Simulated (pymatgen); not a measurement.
# MgCd₃: X-ray and neutron lines compared

MgCd₃ in the tetragonal space group I4/mmm, a = 4.392 Å and c = 8.822 Å (computed by DFT). The two patterns below are simulations from the same structure, for Cu Kα₁ radiation (1.5406 Å) and neutrons of 1.225 Å (without magnetic scattering). The axis d doesn’t depend on the wavelength, so lines of the same planes stand at the same place.

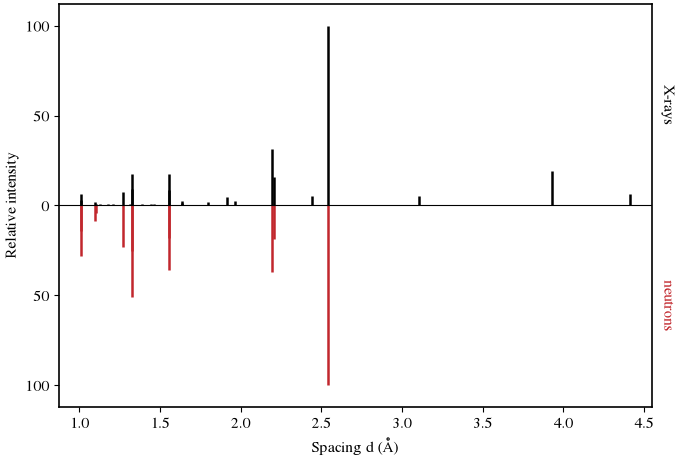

(112), at d = 2.539 Å, is the strongest line with both in the range shown. (312) goes from 18 % with X-rays to 51 % with neutrons. X-rays scatter from electrons, so Cd with 48 of them outweighs Mg with 12, and the atoms' scattering falls off towards small d. Neutrons scatter from nuclei, without such a fall-off, and with scattering lengths that have nothing to do with the number of electrons: 4.9 fm for Cd and 5.4 fm for Mg. The X-ray pattern was computed with B factors of 1.4 to 1.5 Å², the neutron pattern with B factors of 0.7 to 1.0 Å². Both patterns are scaled to their strongest line in the range shown; lines under about 0.5 % are missing. Whether MgCd₃ takes this structure at room conditions isn't tested here.

Wall times of the underlying runs (pymatgen, MgCd3), all on 1 thread of Arm Neoverse V1, shared host:

| run | wall time |
| --- | --- |
| X-ray powder pattern | 1.5 s |
| neutron powder pattern | 1.5 s |
